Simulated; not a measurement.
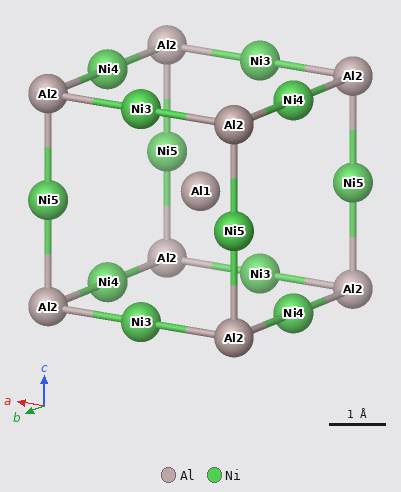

The starting structure (ball-and-stick view of the cell of the calculation, seen at an oblique angle; atoms are numbered from 1 in the order of the input). An atom can appear more than once, as a periodic image.

# Geometry relaxation of Al2Ni3 (part 1 of 2)

- system: Al2Ni3 (Pm-3m, 5 atoms in the cell)
- method: DFT PBE, scalar-relativistic, plane waves, PAW, spin-polarised

The structure was made by a generator, so it may or may not be a known phase. Figures and captions count atoms from 1; the log counts them from 0 in places.

## The program's output
```
Engine: dft, x86_64-unknown-linux-gnu
Pseudopotentials: kind: paw
Pseudopotential: Al, paw, valence charge 3, recommended cutoff 420 eV (normal), Al.paw
Pseudopotential: Ni, paw, valence charge 18, recommended cutoff 420 eV (normal), Ni.paw
Functional definition: PBE
  parameter kappa = 0.804
  parameter beta = 0.06672455060314922
  exchange = pbe_x(kappa = kappa, mu = beta*pi^2/3)
  correlation = pbe_c(beta = beta)
Crystal: 5 atoms, lattice volume = 61.606 Å³
Basis set: ecut = 420 eV, 1213 PW (Γ), exchange–correlation on 54×54×54 points (8 copies of the dense FFT grid, shifted against one another)
Bands: 40, of which v1, the nominal top of the filled ones, is band 30 counted from 1 (29 counted from 0)
Symmetry: 48 space group operations
Space group: Pm-3m (ITA 221), of the structure as read, at distance tolerance 3.9e-5 Å
Magnetic group: BNS 221.92 (UNI 1594), of the structure as read, at distance tolerance 3.9e-5 Å
k-points: 10 of 64
Non-local potential: Al, projectors of the file, l = 0: 2, l = 1: 2, l = 2: 1
Non-local potential: Ni, projectors of the file, l = 0: 3, l = 1: 2, l = 2: 3, l = 3: 1
PAW form: soft (Blöchl's): semilocal exchange-correlation on the pseudo side does not see the compensation charge
PAW one-centre angular grid: Al, 110 points (default); XC on 64 Gauss nodes
PAW one-centre angular grid: Ni, 590 points (default); XC on 64 Gauss nodes
Initial density: superposition of atomic densities (chi_scale 0.1, normalization cell)
Starting moments: Σ|m| = 6 μB on 3 of 5 sites
Initial wavefunctions: pseudopotential atomic-orbital guess
Functional: x = pbe(κ = 0.804, μ = 0.2195149727645171), c = pbe(β = 0.06672455060314922)
SCF iter   1: F=—  HF=-18591.407221 eV  |F-HF|=—  |Δ(HF+E_count)|=         —  Δρ=2.31e-1 (↑1.05e-1 ↓2.31e-1)  dr2=1.26e1  dr2_m=1.54e1  M=0.730 μB ∫|m|=1.353 μB  β_m=0.30  ethr=3.10e-3  ⟨swp⟩=6.8  Hψ=3385  notcnv=0  defer=3
preconditioner: auto → Resta (q_TF=auto, 2.716 Å⁻¹)  ε∞=9.8  [insulator: Δε(μ)=0.324 eV  Ē_g=9.560 eV  σ=0.100 eV  W_gap=0.55  n_scr=18 (ndim 8)  ℏωp=28.4 eV  f_vac=0.000  D(μ)=2.18/eV (n_scr^D=18)  ε∞_Penn≈9.8]
spin=Collinear: Resta preconditioning applied to the charge; magnetization (m = ρ↑ − ρ↓) channel mixes plain (no charge-response kernel on spin).
SCF iter   2: F=—  HF=-18589.863913 eV  |F-HF|=—  |Δ(HF+E_count)|=    1.54e0  Δρ=1.58e-1 (↑1.58e-1 ↓1.43e-1)  dr2=2.20e0  dr2_m=1.25e1  M=1.134 μB ∫|m|=1.811 μB  β_m=0.30  ethr=3.10e-3  ⟨swp⟩=3.1  Hψ=1540  notcnv=0  defer=58
Mixer restart at iter 2: flushing history
preconditioner: auto → Kerker (q_TF=auto, 2.716 Å⁻¹)  [metal: Δε(μ)=0.052 eV  Ē_g=9.000 eV  σ=0.100 eV  W_gap=0.28  n_scr=18 (ndim 8)  ℏωp=28.4 eV  f_vac=0.000  D(μ)=3.93/eV (n_scr^D=32)]
spin=Collinear: Kerker preconditioning applied to the charge; magnetization (m = ρ↑ − ρ↓) channel mixes plain (no charge-response kernel on spin).
spin-set hold released at iteration 2 (the charge has settled, or the pull on large starting moments outlasts its swing): the magnetisation degrees of freedom join the quasi-Newton model from the next iteration; the mixer history was flushed
SCF iter   3: F=—  HF=-18590.258825 eV  |F-HF|=—  |Δ(HF+E_count)|=   3.95e-1  Δρ=1.37e-1 (↑1.10e-1 ↓1.37e-1)  dr2=2.26e0  dr2_m=8.43e0  M=0.701 μB ∫|m|=1.363 μB  β_m=0.61  ethr=3.10e-3  ⟨swp⟩=2.2  Hψ=1184  notcnv=0  defer=58
SCF iter   4: F=—  HF=-18594.494932 eV  |F-HF|=—  |Δ(HF+E_count)|=    4.24e0  Δρ=1.32e-1 (↑1.32e-1 ↓1.27e-1)  dr2=2.34e1  dr2_m=9.79e-3  M=0.444 μB ∫|m|=0.538 μB  β_m=0.46  ethr=3.10e-3  ⟨swp⟩=4.0  Hψ=1851  notcnv=0  defer=58
SCF iter   5: F=—  HF=-18590.709727 eV  |F-HF|=—  |Δ(HF+E_count)|=    3.79e0  Δρ=1.73e-2 (↑7.30e-3 ↓1.73e-2)  dr2=1.38e-1  dr2_m=3.85e-2  M=-0.117 μB ∫|m|=0.117 μB  β_m=0.73  ethr=3.10e-3  ⟨swp⟩=3.1  Hψ=1797  notcnv=0  defer=64
SCF iter   6: F=—  HF=-18590.719189 eV  |F-HF|=—  |Δ(HF+E_count)|=   9.46e-3  Δρ=4.85e-3 (↑4.85e-3 ↓3.32e-3)  dr2=2.64e-2  dr2_m=1.08e-3  M=-0.010 μB ∫|m|=0.060 μB  β_m=0.86  ethr=2.30e-4  ⟨swp⟩=2.5  Hψ=1245  notcnv=0  defer=64
SCF iter   7: F=—  HF=-18590.714368 eV  |F-HF|=—  |Δ(HF+E_count)|=   4.82e-3  Δρ=7.27e-4 (↑7.27e-4 ↓5.93e-4)  dr2=1.09e-3  dr2_m=9.17e-5  M=0.003 μB ∫|m|=0.008 μB  β_m=0.93  ethr=4.39e-5  ⟨swp⟩=1.8  Hψ=960  notcnv=0  defer=64
SCF iter   8: F=—  HF=-18590.714151 eV  |F-HF|=—  |Δ(HF+E_count)|=   2.17e-4  Δρ=8.06e-4 (↑8.06e-4 ↓7.12e-4)  dr2=9.43e-4  dr2_m=1.40e-6  M=-0.000 μB ∫|m|=0.001 μB  β_m=0.97  ethr=1.82e-6  ⟨swp⟩=2.0  Hψ=1048  notcnv=0  defer=64
SCF iter   9: F=—  HF=-18590.714001 eV  |F-HF|=—  |Δ(HF+E_count)|=   1.50e-4  Δρ=1.06e-4 (↑3.88e-5 ↓1.06e-4)  dr2=1.00e-5  dr2_m=1.24e-6  M=0.001 μB ∫|m|=0.001 μB  β_m=0.89  ethr=1.57e-6  ⟨swp⟩=2.0  Hψ=914  notcnv=0  defer=64
SCF iter  10: F=—  HF=-18590.714060 eV  |F-HF|=—  |Δ(HF+E_count)|=   5.92e-5  Δρ=6.91e-5 (↑6.91e-5 ↓4.95e-5)  dr2=5.14e-6  dr2_m=1.42e-7  M=0.000 μB ∫|m|=0.000 μB  β_m=0.95  ethr=1.67e-8  ⟨swp⟩=2.0  Hψ=1289  notcnv=0  defer=64
SCF iter  11: F=—  HF=-18590.714060 eV  |F-HF|=—  |Δ(HF+E_count)|=   4.26e-7  Δρ=1.65e-5 (↑4.40e-6 ↓1.65e-5)  dr2=1.56e-7  dr2_m=3.16e-8  M=-0.000 μB ∫|m|=0.000 μB  β_m=0.91  ethr=8.56e-9  ⟨swp⟩=1.9  Hψ=893  notcnv=0  defer=64
iter 12 did not close the SCF: its close was put off for a magnetic moment that had not settled (scf_convergence_deferred on its scf_iter line)
SCF iter  12: F=-18590.714059 eV  HF=-18590.714059 eV  |F-HF|=2.28e-9  |Δ(HF+E_count)|=   2.87e-8  Δρ=2.86e-6 (↑2.30e-6 ↓2.86e-6)  dr2=4.11e-9  dr2_m=2.75e-9  M=-0.000 μB ∫|m|=0.000 μB  β_m=0.96  ethr=1.67e-10  ⟨swp⟩=9.9  Hψ=3332  notcnv=0
SCF iter  13: F=-18590.714059 eV  HF=-18590.714059 eV  |F-HF|=5.09e-11  |Δ(HF+E_count)|=  5.53e-10  Δρ=2.76e-7 (↑2.76e-7 ↓2.55e-7)  dr2=1.46e-10  dr2_m=1.06e-11  M=-0.000 μB ∫|m|=0.000 μB  ethr=6.85e-12  ⟨swp⟩=2.0  Hψ=1967  notcnv=0
WARN: the starting moments were not kept: the SCF closed with an absolute magnetisation of 2.8e-6 μB, where they sum to 6 μB in size (3 sites). That is at most 0.1 of that sum. Measured as dr2_m measures the in/out step, that magnetisation stands 3.1e-12 eV from none, at or under the dr2_threshold of 1.0e-7 eV: it is no larger than a step whose dr2_m would equal this threshold. The system may hold no moment; this SCF shows only that its start led to no more than that. To try another start: raise the starting moments (crystal.atoms[].spin, magnetization.per_species, magnetization.initial_magnetization, or on a non-collinear deck that types none of these the spinor_matrix: blocks that start its atoms; where the total moment is fixed, keep their sum and leave initial_magnetization as it is; typed ones take the place of any that the run laid by itself, positive ones on a crystal's lanthanoids without a Hubbard term where scf.initial_density.shell_occupations: [] is typed) or, if the notice of its spin-set hold's release reads "site moments contracting" or "site moments show no strong build", lengthen the hold (scf.mixing.spin_hold: { on: { confirm: 4 } }). Each may lead to a state that holds a moment. A second SCF, from the converged charge density, with the starting moments and any scf.initial_density.shell_occupations laid on it anew, would have followed, and was not run: the deck does not ask for one (magnetization.retry_lost_moments is false, the default). To let it run, set magnetization.retry_lost_moments: true and run the deck again, where that key's refused combinations let it; where memory then withholds it, that run's warning says so.
SCF 1 converged in 13 iterations: F = -18590.714059 eV  dr2 = 1.46e-10
  greatest PAW one-centre occupation: 1.002 electrons in one spin orbital (limit 2), on the Ni atom at site 3 (counted from 0), in its partial waves of l = 1
relax step   1: F+E_penalty+E_count = -18590.71405947 eV  Δ(F+E_penalty+E_count) = +0.000e0 eV  max|allowed force component| = 1.362e-28 eV/Å  Δτ_max = 0.0000 Å  P = +30.082 GPa  Ω = 61.606 Å³  (13 SCF iters, dr2 threshold 1.00e-7 eV, accepted)
Crystal: 5 atoms, lattice volume = 69.747 Å³
Basis set: ecut = 420 eV, 1357 PW (Γ), exchange–correlation on 54×54×54 points (8 copies of the dense FFT grid, shifted against one another)
Initial density: handed on by an earlier stage of this run
Starting moments: Σ|m| = 6 μB on 3 of 5 sites; this step starts from the density that it was given
Initial wavefunctions: those handed on with the density
iter 1 solved again at ethr=2.60e-4 eV; its pass at ethr=3.10e-3 eV (dr2=1.56e-1 eV) is discarded
SCF iter   1: F=—  HF=-18591.616416 eV  |F-HF|=—  |Δ(HF+E_count)|=         —  Δρ=1.68e-2 (↑1.26e-2 ↓1.68e-2)  dr2=1.55e-1  dr2_m=1.25e-1  M=-0.093 μB ∫|m|=0.098 μB  β_m=0.30  ethr=2.60e-4  ⟨swp⟩=2.0  Hψ=4345  notcnv=0
preconditioner: auto → Kerker (q_TF=auto, 2.661 Å⁻¹)  [metal: Δε(μ)=0.076 eV  Ē_g=7.670 eV  σ=0.100 eV  W_gap=0.38  n_scr=26 (ndim 8)  ℏωp=26.7 eV  f_vac=0.000  D(μ)=2.83/eV (n_scr^D=26)]
spin=Collinear: Kerker preconditioning applied to the charge; magnetization (m = ρ↑ − ρ↓) channel mixes plain (no charge-response kernel on spin).
SCF iter   2: F=—  HF=-18591.634255 eV  |F-HF|=—  |Δ(HF+E_count)|=   1.78e-2  Δρ=1.12e-2 (↑1.12e-2 ↓1.02e-2)  dr2=7.70e-2  dr2_m=6.49e-2  M=-0.072 μB ∫|m|=0.076 μB  β_m=0.57  ethr=2.58e-4  ⟨swp⟩=2.0  Hψ=915  notcnv=0
SCF iter   3: F=—  HF=-18591.675446 eV  |F-HF|=—  |Δ(HF+E_count)|=   4.12e-2  Δρ=1.19e-2 (↑8.79e-3 ↓1.19e-2)  dr2=2.12e-1  dr2_m=3.29e-3  M=-0.030 μB ∫|m|=0.033 μB  β_m=0.44  ethr=1.28e-4  ⟨swp⟩=2.2  Hψ=1446  notcnv=0
SCF iter   4: F=—  HF=-18591.645767 eV  |F-HF|=—  |Δ(HF+E_count)|=   2.97e-2  Δρ=9.98e-4 (↑8.50e-4 ↓9.98e-4)  dr2=3.80e-3  dr2_m=1.42e-4  M=-0.011 μB ∫|m|=0.013 μB  β_m=0.72  ethr=1.28e-4  ⟨swp⟩=2.0  Hψ=1369  notcnv=0  defer=49
SCF iter   5: F=—  HF=-18591.644693 eV  |F-HF|=—  |Δ(HF+E_count)|=   1.07e-3  Δρ=8.62e-4 (↑8.62e-4 ↓7.18e-4)  dr2=1.12e-3  dr2_m=8.06e-6  M=-0.002 μB ∫|m|=0.004 μB  β_m=0.79  ethr=6.33e-6  ⟨swp⟩=1.9  Hψ=958  notcnv=0  defer=49
SCF iter   6: F=—  HF=-18591.644483 eV  |F-HF|=—  |Δ(HF+E_count)|=   2.09e-4  Δρ=2.80e-4 (↑2.05e-4 ↓2.80e-4)  dr2=9.94e-5  dr2_m=1.39e-6  M=-0.000 μB ∫|m|=0.002 μB  β_m=0.89  ethr=1.86e-6  ⟨swp⟩=2.0  Hψ=1075  notcnv=0  defer=49
SCF iter   7: F=—  HF=-18591.644485 eV  |F-HF|=—  |Δ(HF+E_count)|=   1.49e-6  Δρ=9.75e-5 (↑7.42e-5 ↓9.75e-5)  dr2=1.33e-5  dr2_m=1.01e-7  M=-0.000 μB ∫|m|=0.001 μB  β_m=0.87  ethr=1.66e-7  ⟨swp⟩=1.5  Hψ=870  notcnv=0  defer=49
SCF iter   8: F=—  HF=-18591.644483 eV  |F-HF|=—  |Δ(HF+E_count)|=   2.09e-6  Δρ=2.81e-5 (↑2.81e-5 ↓2.05e-5)  dr2=1.15e-6  dr2_m=1.05e-8  M=-0.000 μB ∫|m|=0.000 μB  β_m=0.93  ethr=2.22e-8  ⟨swp⟩=2.0  Hψ=1178  notcnv=0  defer=49
iter 9 did not close the SCF: its close was put off for a magnetic moment that had not settled (scf_convergence_deferred on its scf_iter line)
SCF iter   9: F=-18591.644483 eV  HF=-18591.644483 eV  |F-HF|=2.76e-7  |Δ(HF+E_count)|=   4.77e-8  Δρ=1.31e-5 (↑1.31e-5 ↓9.42e-6)  dr2=2.29e-7  dr2_m=2.42e-9  M=-0.000 μB ∫|m|=0.000 μB  β_m=0.84  ethr=8.33e-10  ⟨swp⟩=8.0  Hψ=2960  notcnv=0
iter 10 did not close the SCF: its close was put off for a magnetic moment that had not settled (scf_convergence_deferred on its scf_iter line)
SCF iter  10: F=-18591.644483 eV  HF=-18591.644483 eV  |F-HF|=1.64e-10  |Δ(HF+E_count)|=   4.41e-8  Δρ=1.26e-6 (↑8.49e-7 ↓1.26e-6)  dr2=8.33e-10  dr2_m=5.21e-10  M=-0.000 μB ∫|m|=0.000 μB  β_m=0.92  ethr=3.82e-10  ⟨swp⟩=2.4  Hψ=2402  notcnv=0
SCF iter  11: F=-18591.644483 eV  HF=-18591.644483 eV  |F-HF|=6.91e-11  |Δ(HF+E_count)|=  1.09e-10  Δρ=3.69e-7 (↑3.09e-7 ↓3.69e-7)  dr2=1.21e-10  dr2_m=5.33e-11  M=-0.000 μB ∫|m|=0.000 μB  ethr=1.39e-12  ⟨swp⟩=1.0  Hψ=2171  notcnv=0
the starting moments were not kept: the SCF closed with an absolute magnetisation of 8.0e-6 μB, where they sum to 6 μB in size (3 sites). That is at most 0.1 of that sum. Measured as dr2_m measures the in/out step, that magnetisation stands 4.8e-11 eV from none, at or under the dr2_threshold of 5.0e-7 eV: it is no larger than a step whose dr2_m would equal this threshold.
SCF 2 converged in 11 iterations: F = -18591.644483 eV  dr2 = 1.21e-10
[... from here on the iterations of each SCF are left out, up to the last one ...]
relax step   2: F+E_penalty+E_count = -18591.64448276 eV  Δ(F+E_penalty+E_count) = -9.304e-1 eV  max|allowed force component| = 3.536e-30 eV/Å  Δτ_max = 0.0000 Å  P = +8.731 GPa  Ω = 69.747 Å³  energy of the carried Pulay correction = -3.738e-3 eV  (11 SCF iters, dr2 threshold 5.00e-7 eV, accepted)
Crystal: 5 atoms, lattice volume = 73.725 Å³
Basis set: ecut = 420 eV, 1419 PW (Γ), exchange–correlation on 54×54×54 points (8 copies of the dense FFT grid, shifted against one another)
preconditioner: auto → Kerker (q_TF=auto, 2.636 Å⁻¹)  [metal: Δε(μ)=0.098 eV  Ē_g=7.337 eV  σ=0.100 eV  W_gap=0.48  n_scr=26 (ndim 8)  ℏωp=25.9 eV  f_vac=0.000  D(μ)=3.25/eV (n_scr^D=26)]
spin=Collinear: Kerker preconditioning applied to the charge; magnetization (m = ρ↑ − ρ↓) channel mixes plain (no charge-response kernel on spin).
preconditioner: auto → Resta (q_TF=auto, 2.636 Å⁻¹)  ε∞=13.4  [insulator: Δε(μ)=0.104 eV  Ē_g=7.356 eV  σ=0.100 eV  W_gap=0.50  n_scr=26 (ndim 8)  ℏωp=25.9 eV  f_vac=0.000  D(μ)=3.22/eV (n_scr^D=26)  ε∞_Penn≈13.4]
spin=Collinear: Resta preconditioning applied to the charge; magnetization (m = ρ↑ − ρ↓) channel mixes plain (no charge-response kernel on spin).
the starting moments were not kept: the SCF closed with an absolute magnetisation of 8.5e-6 μB, where they sum to 6 μB in size (3 sites). That is at most 0.1 of that sum. Measured as dr2_m measures the in/out step, that magnetisation stands 5.4e-11 eV from none, at or under the dr2_threshold of 5.0e-7 eV: it is no larger than a step whose dr2_m would equal this threshold.
SCF 3 converged in 10 iterations: F = -18591.770930 eV  dr2 = 1.49e-9
relax step   3: F+E_penalty+E_count = -18591.77092958 eV  Δ(F+E_penalty+E_count) = -1.264e-1 eV  max|allowed force component| = 1.508e-29 eV/Å  Δτ_max = 0.0000 Å  P = +1.874 GPa  Ω = 73.725 Å³  energy of the carried Pulay correction = -5.402e-3 eV  (10 SCF iters, dr2 threshold 5.00e-7 eV, accepted)
Crystal: 5 atoms, lattice volume = 75.063 Å³
preconditioner: auto → Resta (q_TF=auto, 2.628 Å⁻¹)  ε∞=13.6  [insulator: Δε(μ)=0.112 eV  Ē_g=7.242 eV  σ=0.100 eV  W_gap=0.54  n_scr=26 (ndim 8)  ℏωp=25.7 eV  f_vac=0.000  D(μ)=3.41/eV (n_scr^D=26)  ε∞_Penn≈13.6]
spin=Collinear: Resta preconditioning applied to the charge; magnetization (m = ρ↑ − ρ↓) channel mixes plain (no charge-response kernel on spin).
the starting moments were not kept: the SCF closed with an absolute magnetisation of 2.0e-5 μB, where they sum to 6 μB in size (3 sites). That is at most 0.1 of that sum. Measured as dr2_m measures the in/out step, that magnetisation stands 2.9e-10 eV from none, at or under the dr2_threshold of 5.0e-7 eV: it is no larger than a step whose dr2_m would equal this threshold.
SCF 4 converged in 9 iterations: F = -18591.777748 eV  dr2 = 4.98e-9
relax step   4: F+E_penalty+E_count = -18591.77774757 eV  Δ(F+E_penalty+E_count) = -6.818e-3 eV  max|allowed force component| = 6.654e-30 eV/Å  Δτ_max = 0.0000 Å  P = -0.088 GPa  Ω = 75.063 Å³  energy of the carried Pulay correction = -5.940e-3 eV  (9 SCF iters, dr2 threshold 5.00e-7 eV, accepted)
Basis set: ecut = 420 eV, 1419 PW (Γ), exchange–correlation on 60×60×60 points (8 copies of the dense FFT grid, shifted against one another)
Initial wavefunctions: pseudopotential atomic-orbital guess (no wavefunctions were taken with the density)
preconditioner: auto → Resta (q_TF=auto, 2.628 Å⁻¹)  ε∞=13.6  [insulator: Δε(μ)=0.121 eV  Ē_g=7.251 eV  σ=0.100 eV  W_gap=0.57  n_scr=26 (ndim 8)  ℏωp=25.7 eV  f_vac=0.000  D(μ)=3.43/eV (n_scr^D=26)  ε∞_Penn≈13.6]
spin=Collinear: Resta preconditioning applied to the charge; magnetization (m = ρ↑ − ρ↓) channel mixes plain (no charge-response kernel on spin).
the starting moments were not kept: the SCF closed with an absolute magnetisation of 1.1e-6 μB, where they sum to 6 μB in size (3 sites). That is at most 0.1 of that sum. Measured as dr2_m measures the in/out step, that magnetisation stands 9.4e-13 eV from none, at or under the dr2_threshold of 3.2e-9 eV: it is no larger than a step whose dr2_m would equal this threshold.
SCF 5 converged in 7 iterations: F = -18591.797827 eV  dr2 = 3.89e-10
relax step   5: F+E_penalty+E_count = -18591.79782688 eV  Δ(F+E_penalty+E_count) = -2.008e-2 eV  max|allowed force component| = 1.241e-29 eV/Å  Δτ_max = 0.0000 Å  P = +0.493 GPa  Ω = 75.063 Å³  stress off target by 4.93e-1 GPa  SCF on the basis re-selected at this cell (its energy is not comparable with the rows above)  (7 SCF iters)
basis re-selected at this cell: Δ(F+E_penalty+E_count) = -2.008e-2 eV, ΔP = +0.581 GPa vs the last step (what re-selecting the basis moved, of the pressure what is left beyond the Pulay correction that the steps carried, after the strain that the cell walked since its last selection, with what the two solves' SCF thresholds leave and, on support functions, any second-order correction that the steps lacked; it is no measure of the basis error at this ecutwfc). The dense FFT grid was sized anew with the basis: this SCF ran on 30×30×30 points, the steps before it on 27×27×27, so part of this shift can come from that change (see relax.cell in the input reference). This SCF's stress stands 4.93e-1 GPa from its target on what of the cell is left free (relax.cell.stress_tol is 4.00e-1 GPa) and its largest allowed force component is 1.24e-29 eV/Å (relax.f_tol is 4.00e-2 eV/Å): not within both, so this SCF does not close the relaxation
```

Timing: the PBE cell relaxation behind this (5 atoms in its input) needed 23 s (wall time) on one thread of Intel Xeon Platinum 8375C (Ice Lake), with a peak memory of 0.42 GiB. The command was `dft run input.yaml --threads 1 --pin off --max-ram 2560MiB --backend cpu --events-out ev --progress --plain --runs-dir out`. The host was shared with other jobs. The program was a development build.
